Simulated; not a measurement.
## Optical response of a layer of MoSeS (model structure)

A sheet has no bulk dielectric constant, so the results for MoSeS (model structure) are given per area. The cell was made here by substitution or stacking, whether or not such a phase is known.

Program: an electronic-structure code. Level of theory: DFT, PBE, plane-wave PAW, default files, scalar-relativistic, independent-particle optical response without local fields. Results are calculated unless marked as measured.

### Step 1. Set-up

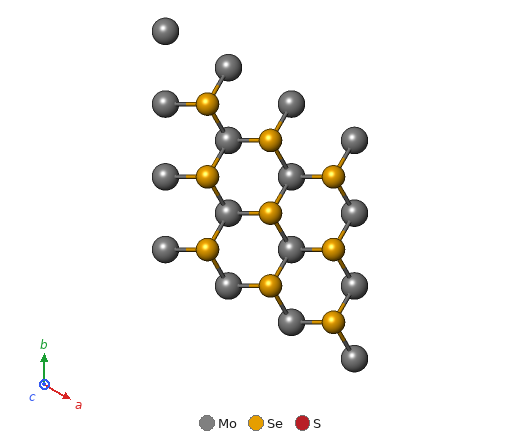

The cell as given, from above (molybdenum grey, selenium orange, sulfur red). 3×3×1 cells are drawn. Bonds to atoms that aren't drawn are left out. S lies hidden behind other atoms in this view. Some periodic images of atoms are drawn too.

The cell holds 3 atoms: 1 Mo, 1 Se and 1 S. Its edges and angles: a = 3.287 Å, b = 3.287 Å, c = 30.293 Å, α = 90.0°, β = 90.0°, γ = 120.0°. The S of the upper face replaced by Se in a single layer of MoS2. Vacuum lies along c. The height across the vacuum is the one that the program set for its solve, not the one typed.

### Step 2. Relaxation

Spectra hang on bond lengths, so the cell is first brought to its minimum.

This step: DFT, PBE, plane-wave PAW, default files, scalar-relativistic, relaxation.

input.yaml

```yaml
crystal:
  lattice:
    - [3.28653159, 0.0, 0.0]
    - [-1.6432658, 2.84621985, 0.0]
    - [0.0, 0.0, 19.130296]
  atoms:
    - { symbol: Mo, position: [0.0, 0.0, 0.5] }
    - { symbol: Se, position: [0.66666667, 0.33333333, 0.5848495] }
    - { symbol: S, position: [0.66666667, 0.33333333, 0.4151505] }
  periodic: [true, true, false]
kpoints:
  mp_grid: { grid: [9, 9, 1] }
scf:
  occupations: { method: fermi_dirac, width: 0.05 }
hamiltonian:
  xc: pbe
  pseudopotentials: { kind: paw }
output:
  forces: true
  stress: true
relax:
  f_tol: 0.02
  max_steps: 50
  cell: {}
```

Run with:

```sh
$ dft run input.yaml --threads 4 --pin off --max-ram 8192MiB --backend cpu --events-out ev --progress --plain --runs-dir out
```

Numbers of over 12 decimals in the logs are rounded to 6 here.

The program printed:

```text
Warning: crystal.periodic: the lattice vector that does not repeat stood 0.000° off the slab's normal, 19.130 Å along it as the deck builds it. The run solves the slab on a vector along the normal, 30.293 Å long, with every atom where it was (on the deck's vector they left 15.88 Å outside them, and the widest stretch free of ions among them is 1.62 Å). A fractional position that the run reports is one of the run's ce [...]
crystal.periodic: the lattice vector that does not repeat stood 0.000° off the slab's normal, 19.130 Å along it as the deck builds it. The run solves the slab on a vector along the normal, 30.293 Å long, with every atom where it was (on the deck's vector they left 15.88 Å outside them, and the widest stretch free of ions among them is 1.62 Å). A fractional position that the run reports is one of the run's cell, which [...]
Engine: dft, x86_64-unknown-linux-gnu
Pseudopotentials: kind: paw
Pseudopotential: Mo, paw, valence charge 14, recommended cutoff 420 eV (normal), Mo.paw
Pseudopotential: Se, paw, valence charge 16, recommended cutoff 420 eV (normal), Se.paw
Pseudopotential: S, paw, valence charge 6, recommended cutoff 420 eV (normal), S.paw
Functional definition: PBE
  parameter kappa = 0.804
  parameter beta = 0.066725
  exchange = pbe_x(kappa = kappa, mu = beta*pi^2/3)
  correlation = pbe_c(beta = beta)
Crystal: 3 atoms, lattice volume = 283.365 Å³
Basis set: ecut = 420 eV, 5669 PW (Γ), exchange–correlation on 48×48×432 points (8 copies of the dense FFT grid, shifted against one another)
Bands: 22, of which v1, the nominal top of the filled ones, is band 18 counted from 1 (17 counted from 0)
Symmetry: 6 space group operations
Space group: P3m1 (ITA 156), of the structure as read, at distance tolerance 6.6e-5 Å
k-points: 12 of 81 (time reversal used)
Non-local potential: Mo, projectors of the file, l = 0: 3, l = 1: 2, l = 2: 2, l = 3: 1
Non-local potential: Se, projectors of the file, l = 0: 2, l = 1: 2, l = 2: 3, l = 3: 1
Non-local potential: S, projectors of the file, l = 0: 2, l = 1: 2, l = 2: 2
PAW form: soft (Blöchl's): semilocal exchange-correlation on the pseudo side does not see the compensation charge
PAW one-centre angular grid: Mo, 590 points (default); XC on 64 Gauss nodes
PAW one-centre angular grid: Se, 590 points (default); XC on 64 Gauss nodes
PAW one-centre angular grid: S, 110 points (default); XC on 64 Gauss nodes
Initial density: superposition of atomic densities (neutral atoms: chi_scale 0, normalization atom), corrected by the library's trained network
Initial wavefunctions: pseudopotential atomic-orbital guess
Functional: x = pbe(κ = 0.804, μ = 0.219515), c = pbe(β = 0.066725)
SCF iter   1: F=—  HF=-11329.382336 eV  |F-HF|=—  |Δ(HF+E_count)|=         —  Δρ=2.84e-3  dr2=1.54e-1  ethr=1.77e-3  ⟨swp⟩=13.3  Hψ=2085  notcnv=0
preconditioner: auto → Resta (q_TF=auto, 1.934 Å⁻¹)  ε∞=2.5  [insulator: Δε(μ)=1.484 eV  Ē_g=7.648 eV  σ=0.050 eV  W_gap=1.00  n_scr=18 (ndim 8)  ℏωp=9.4 eV  f_vac=0.768  D(μ)=0.00/eV (n_scr^D=0)  ε∞_Penn≈2.5  vacuum switching on, ρ_ref=4.2e-3 e/Å³]
SCF iter   2: F=—  HF=-11329.407064 eV  |F-HF|=—  |Δ(HF+E_count)|=   2.47e-2  Δρ=3.68e-3  dr2=3.69e-1  ethr=4.27e-4  ⟨swp⟩=4.2  Hψ=601  notcnv=0  recentre
SCF iter   3: F=—  HF=-11329.374788 eV  |F-HF|=—  |Δ(HF+E_count)|=   3.23e-2  Δρ=1.42e-3  dr2=4.87e-3  ethr=4.27e-4  ⟨swp⟩=3.0  Hψ=428  notcnv=0
SCF iter   4: F=—  HF=-11329.378235 eV  |F-HF|=—  |Δ(HF+E_count)|=   3.45e-3  Δρ=5.68e-4  dr2=2.84e-3  ethr=1.35e-5  ⟨swp⟩=3.5  Hψ=530  notcnv=0
SCF iter   5: F=—  HF=-11329.377955 eV  |F-HF|=—  |Δ(HF+E_count)|=   2.81e-4  Δρ=1.73e-4  dr2=1.84e-4  ethr=7.89e-6  ⟨swp⟩=2.5  Hψ=316  notcnv=0
SCF iter   6: F=—  HF=-11329.377944 eV  |F-HF|=—  |Δ(HF+E_count)|=   1.01e-5  Δρ=7.86e-5  dr2=1.54e-5  ethr=5.10e-7  ⟨swp⟩=3.3  Hψ=538  notcnv=0
SCF iter   7: F=—  HF=-11329.377880 eV  |F-HF|=—  |Δ(HF+E_count)|=   6.45e-5  Δρ=1.96e-5  dr2=1.76e-6  ethr=4.28e-8  ⟨swp⟩=3.0  Hψ=570  notcnv=0
SCF iter   8: F=—  HF=-11329.377880 eV  |F-HF|=—  |Δ(HF+E_count)|=   4.38e-7  Δρ=7.79e-6  dr2=2.24e-7  ethr=4.88e-9  ⟨swp⟩=3.1  Hψ=583  notcnv=0
SCF iter   9: F=-11329.377879 eV  HF=-11329.377879 eV  |F-HF|=5.88e-9  |Δ(HF+E_count)|=   8.10e-8  Δρ=2.25e-6  dr2=2.32e-8  ethr=2.78e-10  ⟨swp⟩=7.0  Hψ=1219  notcnv=0
SCF 1 converged in 9 iterations: F = -11329.377879 eV  dr2 = 2.32e-8
  greatest PAW one-centre occupation: 1.000 electrons in one spin orbital (limit 2), on the Se atom at site 1 (counted from 0), in its partial waves of l = 2
relax step   1: F+E_penalty+E_count = -11329.37787944 eV  Δ(F+E_penalty+E_count) = +0.000e0 eV  max|allowed force component| = 2.290e0 eV/Å  Δτ_max = 0.0000 Å  P = -1.733 N/m  Ω = 283.365 Å³  fix = [c, alpha, beta]  reactions: c -0.000 N/m  (9 SCF iters, dr2 threshold 1.00e-7 eV, accepted)
Crystal: 3 atoms, lattice volume = 277.654 Å³
Basis set: ecut = 420 eV, 5537 PW (Γ), exchange–correlation on 48×48×432 points (8 copies of the dense FFT grid, shifted against one another)
Initial density: handed on by an earlier stage of this run
Initial wavefunctions: those handed on with the density
iter 1 solved again at ethr=2.23e-4 eV; its pass at ethr=3.10e-3 eV (dr2=8.02e-2 eV) is discarded
SCF iter   1: F=—  HF=-11329.476828 eV  |F-HF|=—  |Δ(HF+E_count)|=         —  Δρ=3.85e-3  dr2=8.07e-2  ethr=2.23e-4  ⟨swp⟩=2.5  Hψ=2102  notcnv=0
preconditioner: auto → Resta (q_TF=auto, 1.941 Å⁻¹)  ε∞=2.5  [insulator: Δε(μ)=1.381 eV  Ē_g=7.818 eV  σ=0.050 eV  W_gap=1.00  n_scr=18 (ndim 8)  ℏωp=9.5 eV  f_vac=0.768  D(μ)=0.00/eV (n_scr^D=0)  ε∞_Penn≈2.5  vacuum switching on, ρ_ref=4.4e-3 e/Å³]
SCF iter   2: F=—  HF=-11329.480579 eV  |F-HF|=—  |Δ(HF+E_count)|=   3.75e-3  Δρ=2.77e-3  dr2=1.78e-1  ethr=2.23e-4  ⟨swp⟩=3.2  Hψ=439  notcnv=0
SCF iter   3: F=—  HF=-11329.466288 eV  |F-HF|=—  |Δ(HF+E_count)|=   1.43e-2  Δρ=1.63e-3  dr2=7.34e-3  ethr=2.23e-4  ⟨swp⟩=2.9  Hψ=427  notcnv=0
SCF iter   4: F=—  HF=-11329.466682 eV  |F-HF|=—  |Δ(HF+E_count)|=   3.95e-4  Δρ=5.79e-4  dr2=1.55e-3  ethr=2.04e-5  ⟨swp⟩=2.2  Hψ=468  notcnv=0
SCF iter   5: F=—  HF=-11329.466584 eV  |F-HF|=—  |Δ(HF+E_count)|=   9.79e-5  Δρ=3.49e-4  dr2=3.80e-4  ethr=4.31e-6  ⟨swp⟩=3.0  Hψ=380  notcnv=0
SCF iter   6: F=—  HF=-11329.466593 eV  |F-HF|=—  |Δ(HF+E_count)|=   8.67e-6  Δρ=1.53e-4  dr2=2.31e-4  ethr=1.06e-6  ⟨swp⟩=3.2  Hψ=505  notcnv=0
SCF iter   7: F=—  HF=-11329.466581 eV  |F-HF|=—  |Δ(HF+E_count)|=   1.17e-5  Δρ=3.64e-5  dr2=7.95e-6  ethr=6.41e-7  ⟨swp⟩=2.8  Hψ=359  notcnv=0
SCF iter   8: F=—  HF=-11329.466582 eV  |F-HF|=—  |Δ(HF+E_count)|=   5.41e-7  Δρ=1.31e-5  dr2=5.28e-7  ethr=2.21e-8  ⟨swp⟩=3.8  Hψ=652  notcnv=0
SCF iter   9: F=-11329.466582 eV  HF=-11329.466582 eV  |F-HF|=6.22e-8  |Δ(HF+E_count)|=   1.56e-7  Δρ=5.44e-6  dr2=9.32e-8  ethr=8.33e-10  ⟨swp⟩=7.1  Hψ=1233  notcnv=0
SCF 2 converged in 9 iterations: F = -11329.466582 eV  dr2 = 9.32e-8
relax step   2: F+E_penalty+E_count = -11329.46658173 eV  Δ(F+E_penalty+E_count) = -8.870e-2 eV  max|allowed force component| = 1.223e0 eV/Å  Δτ_max = 0.0887 Å  P = +0.090 N/m  Ω = 277.654 Å³  energy of the carried Pulay correction = +1.361e-4 eV  fix = [c, alpha, beta]  reactions: c +0.000 N/m  (9 SCF iters, dr2 threshold 3.00e-7 eV, accepted)
Crystal: 3 atoms, lattice volume = 277.278 Å³
Basis set: ecut = 420 eV, 5525 PW (Γ), exchange–correlation on 48×48×432 points (8 copies of the dense FFT grid, shifted against one another)
iter 1 solved again at ethr=2.51e-5 eV; its pass at ethr=3.10e-3 eV (dr2=9.05e-3 eV) is discarded
SCF iter   1: F=—  HF=-11329.495010 eV  |F-HF|=—  |Δ(HF+E_count)|=         —  Δρ=1.34e-3  dr2=8.81e-3  ethr=2.51e-5  ⟨swp⟩=3.0  Hψ=1821  notcnv=0
preconditioner: auto → Resta (q_TF=auto, 1.941 Å⁻¹)  ε∞=2.5  [insulator: Δε(μ)=1.578 eV  Ē_g=7.792 eV  σ=0.050 eV  W_gap=1.00  n_scr=18 (ndim 8)  ℏωp=9.5 eV  f_vac=0.768  D(μ)=0.00/eV (n_scr^D=0)  ε∞_Penn≈2.5  vacuum switching on, ρ_ref=4.4e-3 e/Å³]
SCF iter   2: F=—  HF=-11329.495418 eV  |F-HF|=—  |Δ(HF+E_count)|=   4.08e-4  Δρ=9.23e-4  dr2=1.98e-2  ethr=2.45e-5  ⟨swp⟩=2.9  Hψ=453  notcnv=0
SCF iter   3: F=—  HF=-11329.493861 eV  |F-HF|=—  |Δ(HF+E_count)|=   1.56e-3  Δρ=5.81e-4  dr2=1.03e-3  ethr=2.45e-5  ⟨swp⟩=2.8  Hψ=454  notcnv=0
SCF iter   4: F=—  HF=-11329.493796 eV  |F-HF|=—  |Δ(HF+E_count)|=   6.53e-5  Δρ=1.57e-4  dr2=3.75e-5  ethr=2.86e-6  ⟨swp⟩=3.1  Hψ=459  notcnv=0
SCF iter   5: F=—  HF=-11329.493805 eV  |F-HF|=—  |Δ(HF+E_count)|=   8.73e-6  Δρ=6.04e-5  dr2=2.12e-5  ethr=1.04e-7  ⟨swp⟩=3.8  Hψ=583  notcnv=0
SCF iter   6: F=—  HF=-11329.493804 eV  |F-HF|=—  |Δ(HF+E_count)|=   1.23e-6  Δρ=2.75e-5  dr2=5.39e-6  ethr=5.89e-8  ⟨swp⟩=2.8  Hψ=381  notcnv=0
SCF iter   7: F=—  HF=-11329.493803 eV  |F-HF|=—  |Δ(HF+E_count)|=   6.29e-7  Δρ=9.56e-6  dr2=4.36e-7  ethr=1.50e-8  ⟨swp⟩=2.5  Hψ=388  notcnv=0
SCF iter   8: F=-11329.493803 eV  HF=-11329.493803 eV  |F-HF|=7.80e-9  |Δ(HF+E_count)|=   4.90e-8  Δρ=2.19e-6  dr2=1.62e-8  ethr=8.33e-10  ⟨swp⟩=6.9  Hψ=1205  notcnv=0
SCF 3 converged in 8 iterations: F = -11329.493803 eV  dr2 = 1.62e-8
relax step   3: F+E_penalty+E_count = -11329.49380303 eV  Δ(F+E_penalty+E_count) = -2.722e-2 eV  max|allowed force component| = 1.174e-1 eV/Å  Δτ_max = 0.0306 Å  P = -0.191 N/m  Ω = 277.278 Å³  energy of the carried Pulay correction = +1.451e-4 eV  fix = [c, alpha, beta]  reactions: c -0.000 N/m  (8 SCF iters, dr2 threshold 3.00e-7 eV, accepted)
[...]
relax step   4: F+E_penalty+E_count = -11329.49440309 eV  Δ(F+E_penalty+E_count) = -6.001e-4 eV  max|allowed force component| = 3.404e-2 eV/Å  Δτ_max = 0.0073 Å  P = +0.049 N/m  Ω = 277.272 Å³  energy of the carried Pulay correction = +1.453e-4 eV  fix = [c, alpha, beta]  reactions: c +0.000 N/m  (6 SCF iters, dr2 threshold 3.00e-7 eV, accepted)
[...]
relax step   5: F+E_penalty+E_count = -11329.49444137 eV  Δ(F+E_penalty+E_count) = -3.827e-5 eV  max|allowed force component| = 8.252e-4 eV/Å  Δτ_max = 0.0015 Å  P = +0.000 N/m  Ω = 277.305 Å³  energy of the carried Pulay correction = +1.445e-4 eV  fix = [c, alpha, beta]  reactions: c +0.000 N/m  (5 SCF iters, dr2 threshold 7.24e-8 eV, accepted)
Initial wavefunctions: pseudopotential atomic-orbital guess (no wavefunctions were taken with the density)
iter 1 solved again at ethr=1.11e-7 eV; its pass at ethr=3.10e-3 eV (dr2=4.01e-5 eV) is discarded
SCF iter   1: F=—  HF=-11329.494281 eV  |F-HF|=—  |Δ(HF+E_count)|=         —  Δρ=1.38e-5  dr2=9.27e-8  ethr=1.11e-7  ⟨swp⟩=6.8  Hψ=3459  notcnv=0
preconditioner: auto → Resta (q_TF=auto, 1.941 Å⁻¹)  ε∞=2.5  [insulator: Δε(μ)=1.555 eV  Ē_g=7.811 eV  σ=0.050 eV  W_gap=1.00  n_scr=18 (ndim 8)  ℏωp=9.5 eV  f_vac=0.768  D(μ)=0.00/eV (n_scr^D=0)  ε∞_Penn≈2.5  vacuum switching on, ρ_ref=4.4e-3 e/Å³]
SCF iter   2: F=—  HF=-11329.494289 eV  |F-HF|=—  |Δ(HF+E_count)|=   7.77e-6  Δρ=6.90e-6  dr2=3.44e-8  ethr=2.57e-10  ⟨swp⟩=4.0  Hψ=671  notcnv=0
SCF iter   3: F=—  HF=-11329.494289 eV  |F-HF|=—  |Δ(HF+E_count)|=   2.46e-8  Δρ=2.97e-6  dr2=1.01e-7  ethr=9.55e-11  ⟨swp⟩=3.6  Hψ=506  notcnv=0  recentre
SCF iter   4: F=—  HF=-11329.494289 eV  |F-HF|=—  |Δ(HF+E_count)|=   5.37e-9  Δρ=1.31e-6  dr2=4.17e-9  ethr=9.55e-11  ⟨swp⟩=2.4  Hψ=346  notcnv=0
SCF iter   5: F=—  HF=-11329.494289 eV  |F-HF|=—  |Δ(HF+E_count)|=   1.48e-9  Δρ=2.60e-7  dr2=2.77e-10  ethr=1.16e-11  ⟨swp⟩=3.2  Hψ=491  notcnv=0
SCF iter   6: F=—  HF=-11329.494289 eV  |F-HF|=—  |Δ(HF+E_count)|=  8.19e-11  Δρ=1.74e-7  dr2=9.41e-11  ethr=1.00e-12  ⟨swp⟩=3.2  Hψ=450  notcnv=0
SCF iter   7: F=-11329.494289 eV  HF=-11329.494289 eV  |F-HF|=1.02e-10  |Δ(HF+E_count)|=  2.76e-10  Δρ=5.04e-8  dr2=7.57e-12  ethr=1.00e-12  ⟨swp⟩=8.9  Hψ=1762  notcnv=0
SCF 6 converged in 7 iterations: F = -11329.494289 eV  dr2 = 7.57e-12
relax step   6: F+E_penalty+E_count = -11329.49428920 eV  Δ(F+E_penalty+E_count) = +1.522e-4 eV  max|allowed force component| = 7.649e-4 eV/Å  Δτ_max = 0.0000 Å  P = +0.001 N/m  Ω = 277.305 Å³  fix = [c, alpha, beta]  reactions: c +0.000 N/m  stress off target by 1.16e-3 N/m on what of the cell is left free  SCF on the basis re-selected at this cell (its energy is not comparable with the rows above)  (7 SCF iters)
basis re-selected at this cell: Δ(F+E_penalty+E_count) = +1.522e-4 eV, ΔP = +0.001 N/m vs the last step (what re-selecting the basis moved, of the pressure what is left beyond the Pulay correction that the steps carried, after the strain that the cell walked since its last selection, with what the two solves' SCF thresholds leave and, on support functions, any second-order correction that the steps lacked; it is no m [...]
SCF converged after 7 iterations
Free energy (F): -11329.494289 eV
Harris-Foulkes:  -11329.494289 eV  (|F-HF|=1.02e-10)
Internal energy: -11329.494289 eV  (E = F + TS)
E sigma→0 (E₀):  -11329.494289 eV
Entropy (-TS):   -0.000000 eV (-0.000 meV/atom)
Fermi energy:    -4.852072 eV
--- Per-component energies (eV) ---
  E_band       = -1096.951123
  E_kinetic    = 666.468878
  E_local      = -81447.177849  (includes V_loc(G=0)·N_el)
  E_nonlocal   = -424.520291
  E_hartree    = 40226.572347
  E_xc         = -385.125219
  E_vxc        = -415.064379  (∫ρ·V_xc dr)
  E_paw        = -5712.751616  (= ΣΔE_a)
  E_vpaw       = 70.198334  (= ΣTr[D̂ρ^β])
  E_aug_tail   = -0.000558  (compensation charges beyond the density's cutoff)
  E_ewald      = 35747.040019
  E_smearing   = -0.000000  (= −TS)
  E_closure    = -0.000000  (closes the sum)
  Σ components = -11329.494289   (vs F -11329.494289, Δ=0.00e0)
--- Forces (eV/Å), atoms counted from 1 ---
  atom   1  Mo     0.00000000     0.00000000     0.00076505
  atom   2  Se    -0.00000000     0.00000000    -0.00058409
  atom   3  S     -0.00000000     0.00000000    -0.00018058
  max |Σ_I F_I| component: 3.78e-7 eV/Å
--- 2D stress c σ (N/m, compression-positive) ---
        0.001157      -0.000000      -0.000000
        0.000000       0.001157       0.000000
       -0.000000       0.000000       0.000000
  P = ½ c Tr σ = 0.0012 N/m
--- Relaxed structure (5 steps of the walk, 5 accepted, 1 SCFs on fresh bases) ---
  F+E_penalty+E_count = -11329.49428920 eV   max|allowed force component| = 7.649e-4 eV/Å   (the final SCF, on the basis selected at the relaxed cell)
  cell:  # Å, volume = 277.3052 Å³
    - [3.251203, 2.8557202184225276e-9, 0]
    - [-1.625602, 2.815624, 0]
    - [0, 0, 30.292784]
  atoms:
    - { symbol: Mo, position: [2.5331942538772792e-17, 0, 0.313821] }
    - { symbol: Se, position: [0.666667, 0.333333, 0.370072] }
    - { symbol: S, position: [0.666667, 0.333333, 0.263378] }
```

Run time: 18 s. Hardware: 4 threads of Intel Xeon Platinum 8259CL at 2.50GHz (Skylake/Cascade Lake), shared host; peak memory 0.64 GiB; 62 s of CPU time.

With the open boundary the program solves in a cell lengthened to 30.3 Å along the normal; volumes below are of that cell.

Relaxation path:

```tsv
step	energy less that of the first step (eV)	largest force component (eV/Å)	volume (Å³)
1	0.0000	2.2899	283.36
2	-0.0887	1.2235	277.65
3	-0.1159	0.1174	277.28
4	-0.1165	0.0340	277.27
5	-0.1166	0.0008	277.31
6*	-0.1164	0.0008	277.31
```

Relaxation steps marked * repeat the geometry before them on a plane-wave basis chosen anew for their cell, so energy and pressure can jump there.

The run keeps the 6 symmetry operations that it works with, so distortions that break them were not tested.

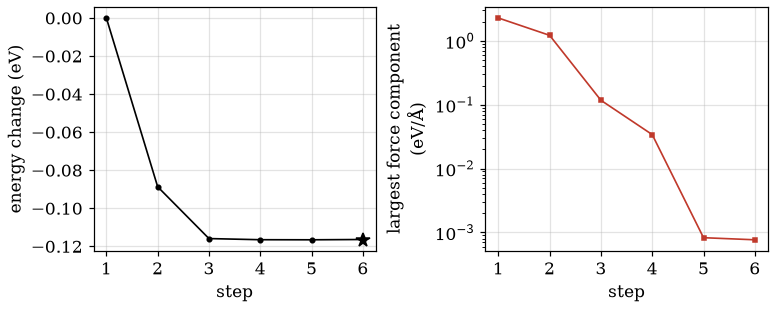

Energy and largest force along the relaxation. Stars mark steps on a basis chosen anew.

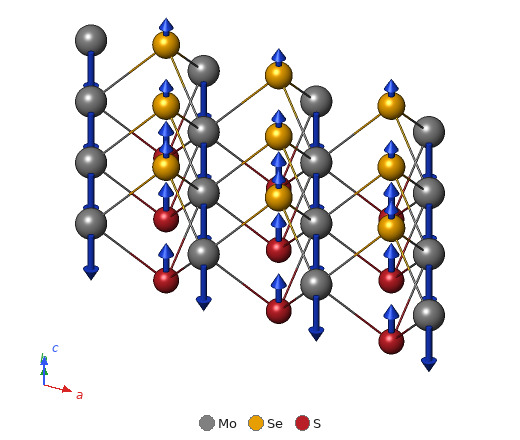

Displacements in the relaxation, exaggerated, measured against the changing cell; the longest in the cell stands for 0.06 Å. Bonds to atoms that aren't drawn are left out. 3×3×1 cells are drawn. Some periodic images of atoms are drawn too.

```tsv
cell as run	before	after	change
a (Å)	3.287	3.251	-1.1 %
b (Å)	3.287	3.251	-1.1 %
```

The atoms that moved most (Å, along periodic axes as changes of fractional coordinates times the final cell, across vacuum about the mean position):

```tsv
atom	dx	dy	dz	length
Mo1	0.000	0.000	-0.059	0.059
S3	0.000	0.000	0.036	0.036
Se2	0.000	0.000	0.022	0.022
```

Final coordinates:

```cif
data_structure
_symmetry_space_group_name_H-M 'P 1'
_symmetry_Int_Tables_number 1
_cell_length_a 3.2512
_cell_length_b 3.2512
_cell_length_c 30.2928
_cell_angle_alpha 90.000
_cell_angle_beta 90.000
_cell_angle_gamma 120.000
_cell_volume 277.31
loop_
_atom_site_label
_atom_site_type_symbol
_atom_site_fract_x
_atom_site_fract_y
_atom_site_fract_z
_atom_site_occupancy
Mo1 Mo 0.00000 0.00000 0.31382 1
Se2 Se 0.66667 0.33333 0.37007 1
S3 S 0.66667 0.33333 0.26338 1
```

The relaxation ends with a largest force component of 7.6e-4 eV/Å.

[end of part 1 of 2]

[Logs are printed without paths, hosts, clocks, repeated set-up lines and the standing remarks that a program may print on its own settings, such as how far it seeks lower states.]

[Hosts, paths, dates, database ids (printed as entryN), source tags and the programs' standing remarks are cut or masked in the printed files.]
